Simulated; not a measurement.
## Run report: CO2, field-gradient calculation

The run: field-gradient calculation of CO2 (P4₂/mnm, 6 atoms in the cell). Method and program: DFT, r2SCAN, plane-wave PAW, default files, scalar-relativistic, no spin polarisation.

It belongs to a series of runs on one base structure; here: functional r2SCAN at the relaxed positions. Figures and captions count atoms from 1; the log counts them from 0 in places.

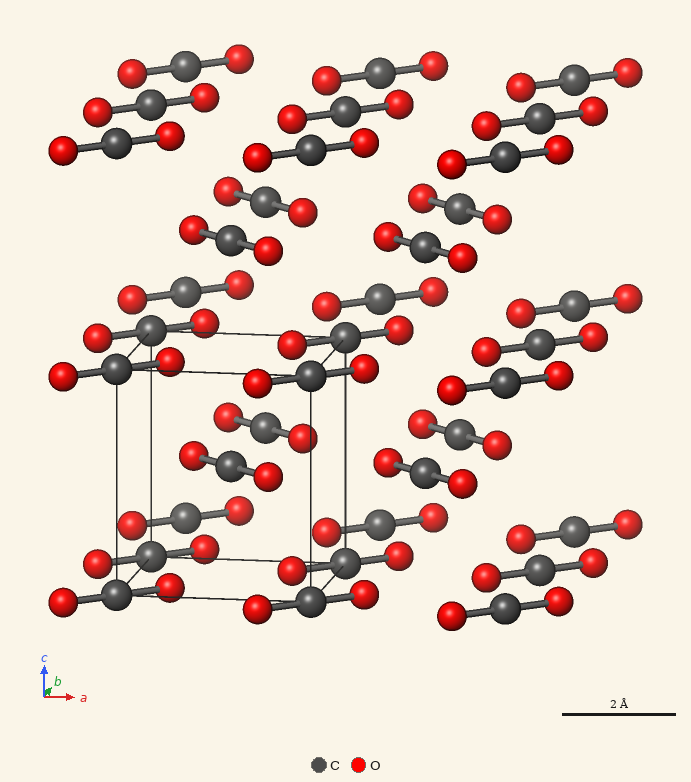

The structure (ball-and-stick view of the cell of the calculation, repeated 2 × 2 × 2, seen slightly off an axis).

The input:
```yaml
crystal:
  lattice:
    - [3.5161, 0.0, 0.0]
    - [0.0, 3.5161, 0.0]
    - [0.0, 0.0, 4.1043]
  atoms:
    - { symbol: C, position: [0.0, 0.0, 0.0] }
    - { symbol: C, position: [0.5, 0.5, 0.5] }
    - { symbol: O, position: [0.2329106406, 0.2329106406, 0.0] }
    - { symbol: O, position: [0.2670893594, 0.7329106406, 0.5] }
    - { symbol: O, position: [0.7670893594, 0.7670893594, 0.0] }
    - { symbol: O, position: [0.7329106406, 0.2670893594, 0.5] }
kpoints:
  mp_grid: { grid: [9, 9, 8] }
scf:
  occupations: { method: fermi_dirac, width: 0.01 }
hamiltonian:
  xc: r2scan
  pseudopotentials: { kind: paw }
output:
  forces: true
  stress: true
  populations: true
  efg: { quadrupole_moments_barn: { O: -0.02558 }, contact_densities: true }
```

Run as:
```bash
dft run input.yaml --threads 1 --pin off --max-ram 3072MiB --backend cpu --events-out ev --progress --plain --runs-dir out
```

The program's output:
```
Engine: dft, aarch64-unknown-linux-gnu
Pseudopotentials: kind: paw
Pseudopotential: C, paw, valence charge 4, recommended cutoff 500 eV (meta_gga), C.paw
Pseudopotential: O, paw, valence charge 6, recommended cutoff 500 eV (meta_gga), O.paw
Functional definition: r2SCAN
  parameter k0 = 0.174
  parameter k1 = 0.065
  parameter a1 = 4.9479
  exchange = r2scan_x(k0 = k0, k1 = k1, a1 = a1)
  correlation = r2scan_c
Crystal: 6 atoms, lattice volume = 50.741 Å³
Basis set: ecut = 500 eV, 1319 PW (Γ), exchange–correlation on 108×108×120 points (64 copies of the dense FFT grid, shifted against one another)
Bands: 22, of which v1, the nominal top of the filled ones, is band 16 counted from 1 (15 counted from 0)
Symmetry: 16 space group operations
Space group: P42/mnm (ITA 136), of the structure as read, at distance tolerance 3.7e-5 Å
k-points: 75 of 648
Non-local potential: C, projectors of the file, l = 0: 2, l = 1: 2, l = 2: 1
Non-local potential: O, projectors of the file, l = 0: 2, l = 1: 2, l = 2: 1
PAW form: soft (Blöchl's): semilocal exchange-correlation on the pseudo side does not see the compensation charge
PAW frozen core: C, regenerated for the run's functional (the file was generated under x = pbe(κ = 0.804, μ = 0.2195149727645171), c = pbe(β = 0.06672455060314922))
PAW frozen core: O, regenerated for the run's functional (the file was generated under x = pbe(κ = 0.804, μ = 0.2195149727645171), c = pbe(β = 0.06672455060314922))
PAW one-centre angular grid: C, 302 points (default); XC on 239 of its mesh's 2573 points in the sphere
PAW one-centre angular grid: O, 302 points (default); XC on 160 Gauss nodes
Initial density: superposition of atomic densities (neutral atoms: chi_scale 0, normalization atom), corrected by the library's trained network
Initial wavefunctions: pseudopotential atomic-orbital guess
Functional: x = r2scan, c = r2scan; τ floored in thin density (d = 2e-4 eV/Å³)
SCF iter   1: F=—  HF=-2773.830293 eV  |F-HF|=—  |Δ(HF+E_count)|=         —  Δρ=1.52e-2  dr2=5.34e-2  dr2_τ=1.11e0  ethr=1.77e-3  ⟨swp⟩=6.2  Hψ=8197  notcnv=0
preconditioner: auto → none  [insulator: Δε(μ)=6.267 eV  Ē_g=18.117 eV  σ=0.010 eV  W_gap=1.00  n_scr=14 (ndim 8)  ℏωp=29.5 eV  f_vac=0.000  D(μ)=0.00/eV (n_scr^D=0)  ε∞_Penn≈3.6]
SCF iter   2: F=—  HF=-2773.871799 eV  |F-HF|=—  |Δ(HF+E_count)|=   4.15e-2  Δρ=8.07e-3  dr2=8.40e-3  dr2_τ=3.27e-3  ethr=1.67e-4  ⟨swp⟩=2.0  Hψ=3772  notcnv=0  defer=128
SCF iter   3: F=—  HF=-2773.868488 eV  |F-HF|=—  |Δ(HF+E_count)|=   3.31e-3  Δρ=3.51e-3  dr2=2.21e-3  dr2_τ=3.58e-4  ethr=2.63e-5  ⟨swp⟩=2.0  Hψ=2759  notcnv=0  defer=128
SCF iter   4: F=—  HF=-2773.867264 eV  |F-HF|=—  |Δ(HF+E_count)|=   1.22e-3  Δρ=3.03e-4  dr2=3.02e-5  dr2_τ=5.06e-6  ethr=6.90e-6  ⟨swp⟩=2.1  Hψ=2711  notcnv=0  defer=128
SCF iter   5: F=—  HF=-2773.867258 eV  |F-HF|=—  |Δ(HF+E_count)|=   6.71e-6  Δρ=9.35e-5  dr2=2.29e-6  dr2_τ=7.56e-7  ethr=9.44e-8  ⟨swp⟩=2.0  Hψ=2429  notcnv=0  defer=128
SCF iter   6: F=—  HF=-2773.867257 eV  |F-HF|=—  |Δ(HF+E_count)|=   3.60e-7  Δρ=3.09e-5  dr2=1.90e-7  dr2_τ=3.02e-8  ethr=7.16e-9  ⟨swp⟩=2.3  Hψ=2420  notcnv=0  defer=128
SCF iter   7: F=-2773.867257 eV  HF=-2773.867257 eV  |F-HF|=1.05e-9  |Δ(HF+E_count)|=   2.82e-8  Δρ=5.26e-6  dr2=5.95e-9  dr2_τ=5.25e-10  ethr=3.13e-10  ⟨swp⟩=9.3  Hψ=7156  notcnv=0
SCF 1 converged in 7 iterations: F = -2773.867257 eV  dr2 = 5.95e-9
  greatest PAW one-centre occupation: 0.894 electrons in one spin orbital (limit 2), on the O atom at site 5 (counted from 0), in its partial waves of l = 0
SCF converged after 7 iterations
Free energy (F): -2773.867257 eV
Harris-Foulkes:  -2773.867257 eV  (|F-HF|=1.05e-9)
Internal energy: -2773.867257 eV  (E = F + TS)
E sigma→0 (E₀):  -2773.867257 eV
Fermi energy:    6.794105 eV
--- Per-component energies (eV) ---
  E_band       = -167.177202
  E_kinetic    = 886.526725
  E_local      = -1688.030573  (includes V_loc(G=0)·N_el)
  E_nonlocal   = 248.718566
  E_hartree    = 531.068080
  E_xc         = -382.735730
  E_vxc        = -547.720722  (∫ρ·V_xc dr)
  E_paw        = -844.026218  (= ΣΔE_a)
  E_vpaw       = -164.364526  (= ΣTr[D̂ρ^β])
  E_aug_tail   = 0.004093  (compensation charges beyond the density's cutoff)
  E_vtau       = 35.553218  (kinetic-family band-sum trace: ∫τ·v_τ [+ j·A + Jᵃ·Aᵃ] dr)
  E_ewald      = -1525.214889
  E_core_change = -0.177311  (= ΣΔE_core)
  E_smearing   = -0.000000  (= −TS)
  E_closure    = 0.000000  (closes the sum)
  Σ components = -2773.867257   (vs F -2773.867257, Δ=0.00e0)
--- Forces (eV/Å), atoms counted from 1 ---
  atom   1  C      0.00000000    -0.00000000     0.00000000
  atom   2  C      0.00000000     0.00000000     0.00000000
  atom   3  O     -0.59721916    -0.59721916     0.00000000
  atom   4  O      0.59721916    -0.59721916     0.00000000
  atom   5  O      0.59721916     0.59721916     0.00000000
  atom   6  O     -0.59721916     0.59721916     0.00000000
  max |Σ_I F_I| component: 3.33e-16 eV/Å
--- Stress (GPa, compression-positive) ---
       20.158474       0.000000       0.000000
        0.000000      20.158474       0.000000
        0.000000       0.000000      25.158563
  P = ⅓ Tr σ = 21.8252 GPa (218.252 kbar)
--- PAW observables at the nuclei: V_zz in 10²¹ V/m², potentials from the cell's mean, atoms counted from 1 ---
  atom   1  C  V_zz =    -3.581075   η = 0.1684   by run symmetry: allowed
            electrostatic potential = -409.066064 V   contact ρ = 867.028260 e/Å³
  atom   2  C  V_zz =    -3.581075   η = 0.1684   by run symmetry: allowed
            electrostatic potential = -409.066064 V   contact ρ = 867.028260 e/Å³
  atom   3  O  V_zz =    +8.036976   η = 0.1168   by run symmetry: allowed   C_q = -4.9710 MHz
            electrostatic potential = -619.123631 V   contact ρ = 2154.294353 e/Å³
  atom   4  O  V_zz =    +8.036976   η = 0.1168   by run symmetry: allowed   C_q = -4.9710 MHz
            electrostatic potential = -619.123631 V   contact ρ = 2154.294353 e/Å³
  atom   5  O  V_zz =    +8.036976   η = 0.1168   by run symmetry: allowed   C_q = -4.9710 MHz
            electrostatic potential = -619.123631 V   contact ρ = 2154.294353 e/Å³
  atom   6  O  V_zz =    +8.036976   η = 0.1168   by run symmetry: allowed   C_q = -4.9710 MHz
            electrostatic potential = -619.123631 V   contact ρ = 2154.294353 e/Å³
--- Band table (eV; the first three rows and the last of 75) ---
  k-point 0: bands = ["-20.1555", "-18.7775", "-17.8559", "-17.8559", "-4.3449", "-3.9448", "-2.8796", "-1.7491", "-1.7491", "-0.2036", "0.1198", "0.1198", "0.4618", "1.7358", "2.2503", "2.2503", "9.8706", "10.5471", "10.5471", "11.4552", "14.2101", "14.4980"]
  k-point 1: bands = ["-20.1085", "-18.8364", "-17.8549", "-17.8549", "-4.5136", "-3.5725", "-3.0178", "-1.7124", "-1.7124", "-0.1402", "0.0310", "0.0310", "0.3569", "1.6486", "2.2723", "2.2723", "9.9238", "10.6282", "10.6282", "11.7482", "13.9563", "14.5741"]
  k-point 2: bands = ["-19.9728", "-19.0011", "-17.8526", "-17.8526", "-4.5986", "-3.3697", "-2.9015", "-1.6097", "-1.6097", "-0.1891", "-0.1891", "0.0196", "0.0439", "1.4076", "2.3173", "2.3173", "10.2101", "10.8264", "10.8264", "12.4390", "13.3594", "14.6163"]
  k-point 74: bands = ["-18.9540", "-18.9536", "-18.2980", "-18.2969", "-4.9321", "-4.8328", "-3.3889", "-3.3022", "-1.6855", "-1.5825", "-0.2999", "-0.2716", "2.4014", "2.4440", "3.6452", "3.6815", "10.7257", "10.7591", "12.4634", "12.4836", "16.9333", "16.9977"]
--- Löwdin populations: 6 sites ---
  site symbol       q [e]
     0      C      3.2138
     1      C      3.2138
     2      O      6.2973
     3      O      6.2973
     4      O      6.2973
     5      O      6.2973
  spilling = 0.011974 (of n_electrons = 32.000000)
```

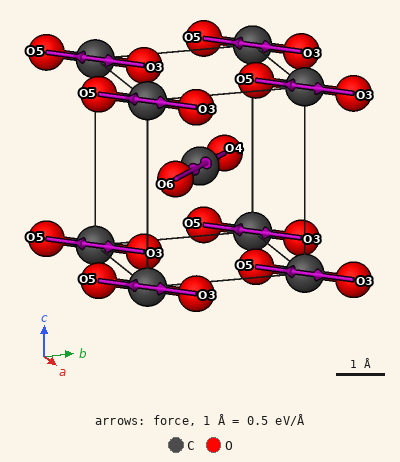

Forces on the atoms as pink arrows (ball-and-stick view of the cell of the calculation, seen slightly off an axis; atoms are numbered from 1 in the order of the input). The largest act on all 4 O atoms (0.84 eV/Å). The geometry is not a stationary point of this energy.

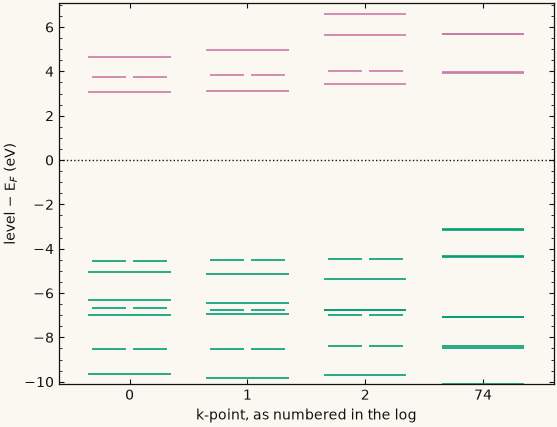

Kohn–Sham levels near the Fermi level (dotted) at the few k-points that the log prints; levels within 0.02 eV of each other stand side by side. Among these points the highest filled and lowest empty levels are 6.19 eV apart, which is the gap on the mesh.

Results in brief:

- outcome: converged
- space group (tolerance 0.01 Å): P4₂/mnm (136)
- electrons treated: 32
- free energy: −2773.8673 eV
- Fermi energy: 6.794 eV
- gap on the k-point mesh: 6.19 eV
- pressure: 21.83 GPa
- field gradient V_zz (10²¹ V/m²): C −3.58, C −3.58, O 8.04, O 8.04, O 8.04, O 8.04
- largest force (length of the vector): 0.845 eV/Å
- hardware: 1 thread of Arm Neoverse N1, 54 GiB of memory available, shared host
- wall time: 27 s
- peak memory: 0.45 GiB

Notes:

The source structure is a doubtful database entry. The cell is under a pressure of 22 GPa at this level, so it is not at its equilibrium volume.
